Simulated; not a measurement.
# Structure of PdSb₂

PdSb₂ (space group Pa3̄, No. 205), with a = 6.416 Å. The picture shows the structure after relaxing cell and atoms with LDA.

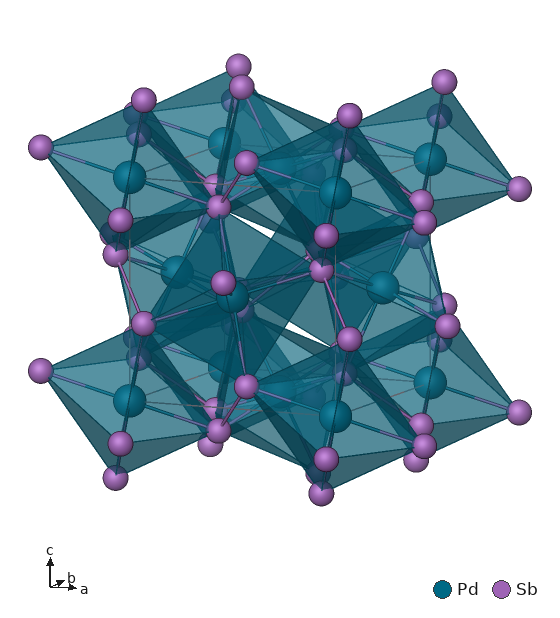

The Pd atoms sit inside the shaded polyhedra. Thin lines mark the conventional cell. Atoms beyond the cell are drawn where they complete the neighbours of those inside.

Each Pd has six Sb neighbours, 2.66 Å away, at the corners of an octahedron. The PdSb₆ octahedra share corners with one another. Each Sb is bound to three Pd and one Sb. The bonds link all atoms into one three-dimensional net.

With 4 formula units in a cell of 264.1 Å³ the density is 8.80 g/cm³.

Measured cost: 54 s on 4 threads of Arm Neoverse V2, shared host (cell relaxation, LDA, Sb2Pd, 12 atoms, k-mesh 6×6×6, cutoff 420 eV).
